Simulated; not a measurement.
# How BaF₂ refracts light

Frankdicksonite (BaF₂), cubic, space group Fm3̄m (No. 225), with a = 6.200 Å. The run used PBE, for independent particles, on a mesh of 10 × 10 × 10 k-points with the bands interpolated in between, with Gaussian lines of 0.17 eV full width. The curves follow from the dielectric function.

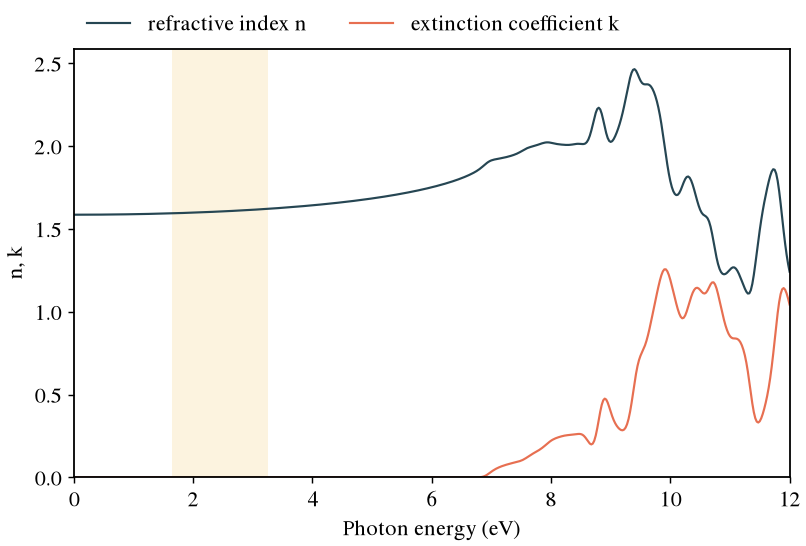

Far below the gap n is 1.59, and at 3 eV it has grown to 1.62. The smallest vertical gap is 6.93 eV. n is largest at 9.4 eV, with 2.47. Visible light is shaded. All of it lies below the calculated gap, so a perfect crystal would be colourless at this level.

Excitons, which would raise the index near the gap, are left out. Local fields are left out too. Since PBE tends to underestimate gaps, a measured index is probably lower.

Run time: 8.9 s on 4 threads of Arm Neoverse V1, shared host (SCF, optical response and bands, PBE, BaF2, 3 atoms, k-mesh 6×6×6, cutoff 420 eV, dense mesh 10×10×10).
